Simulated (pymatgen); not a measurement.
# Two forms of Rb₂MoS₂O₂ told apart by their powder lines

Rb₂MoS₂O₂ is shown here in two structures: monoclinic C2/c with a = 11.787 Å, b = 7.455 Å, c = 10.190 Å and β = 121.1°, and monoclinic P2₁/c with a = 6.905 Å, b = 8.729 Å, c = 14.162 Å and β = 115.3°; both cells were computed by DFT. Both X-ray powder patterns were calculated from the crystal structure from 0° to 25° for Cu Kα radiation (1.5418 Å) (kinematic theory, neutral, spherical atoms, the atoms at rest). Lines under 0.5 % of the strongest are left out.

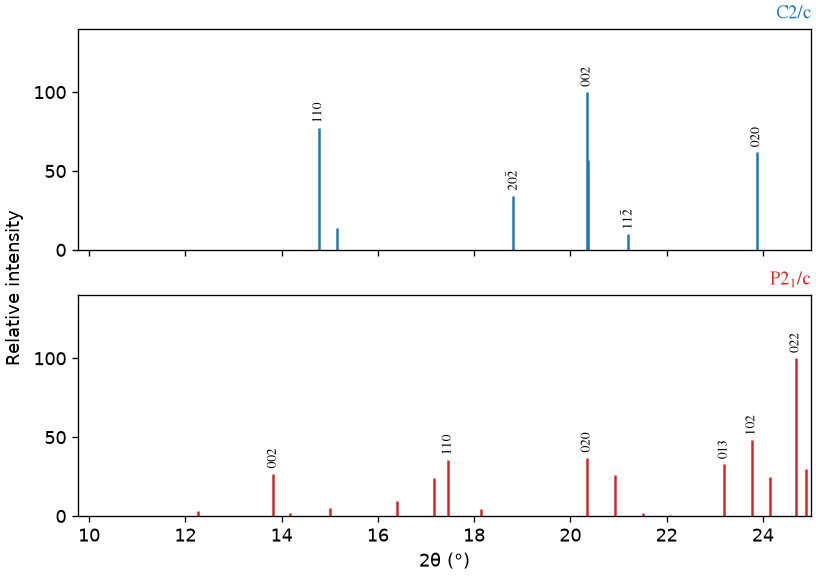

A line at 18.80° (34 %) points to C2/c: P2₁/c has none within 0.6° of it. A line at 24.69° (100 %) points to P2₁/c: C2/c has none within 0.6° of it. The C2/c form takes 27.4 Å³ an atom, the P2₁/c form 27.6 Å³. The simulation doesn't tell which of the two is stable.

What the underlying runs cost (pymatgen, X-ray powder pattern, Rb2MoS2O2): 2 runs, 1.4 s each, on 1 thread of Arm Neoverse V1, shared host.
